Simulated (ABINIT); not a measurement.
BeTe (F-43m), treated twice.

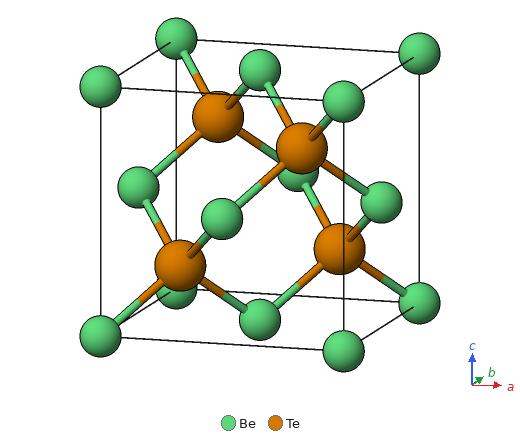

The structure (beryllium green, tellurium orange). Bonds to atoms that aren't drawn are left out. Some periodic images of atoms are drawn too.

```
Be Te
1.0
     0.00000    2.83146    2.83146
     2.83146    0.00000    2.83146
     2.83146    2.83146    0.00000
Be Te
1 1
Direct
  0.00000 0.00000 0.00000
  0.75000 0.75000 0.75000
```

The cell and positions are those that the Materials Project relaxed with its own functionals (PBE, PBE+U or r2SCAN), kept fixed. Spin-orbit coupling is left out unless a run names it.

The first (ABINIT, G0W0 on PBE, norm-conserving files, 4×4×4 mesh, 132 bands, screening to 163.3 eV, Godby-Needs plasmon pole) moved the gap on the mesh from 2.03 eV to 2.81 eV.

Question: What gap does the second give (ABINIT, evGW0 on PBE, norm-conserving files, 4×4×4 mesh, 132 bands, screening to 163.3 eV, Godby-Needs plasmon pole, carried to self-consistency)?

2.92 eV, that is +0.11 eV from the first. Updating the levels in G widens the gap a little.

The 4×4×4 mesh is coarse for this cell, which bears on the long-range parts of exchange and screening.

The many-body steps are scalar-relativistic: spin-orbit coupling is not in them.

Wall times in the study that this comes from, which may hold more runs than are used here (ABINIT, PBE, BeTe, 2 atoms, cutoff 49 Ha), all on 8 MPI ranks of Arm Neoverse N1, shared host:

| run | k-mesh | bands | screening cutoff | frequencies | runs | wall time |
| --- | --- | --- | --- | --- | --- | --- |
| SCF | 6×6×6 | – | – | – | 1 | 18 s |
| states at fixed density | 4×4×4 | 140 | – | – | 1 | 3.7 min |
| screening | 4×4×4 | 132 | 6 Ha | plasmon pole | 1 | 83 s |
| G0W0 self-energy | 4×4×4 | 132 | 6 Ha | plasmon pole | 1 | 12 s |
| evGW0 self-energy, one cycle | 4×4×4 | 132 | 6 Ha | plasmon pole | 3 | 90 to 96 s each |

Each time is that of one step. Some steps read the files of earlier runs, which need not all be listed here.

[Paths, hosts, dates, memory and timing lines, banners, echoed tables and standing remarks are left out of the program output.]

[Logs are printed without paths, hosts, clocks, repeated set-up lines and the standing remarks that a program may print on its own settings, such as how far it seeks lower states.]

[Runs of the session that timed out or met a known fault of the program may be left out.]

[Hosts, paths, dates, database ids (printed as entryN), source tags and the programs' standing remarks are cut or masked in the printed files.]

[G0W0 gaps are taken among the corrected bands and points alone; a level outside them can change the order at an edge.]

[Where the unnamed code stands beside ABINIT at settings called matched, ABINIT's density can come from a denser mesh and the files from another edition; pairs whose starting gaps differed by over 0.03 eV were left out, so agreement reads better than it is.]
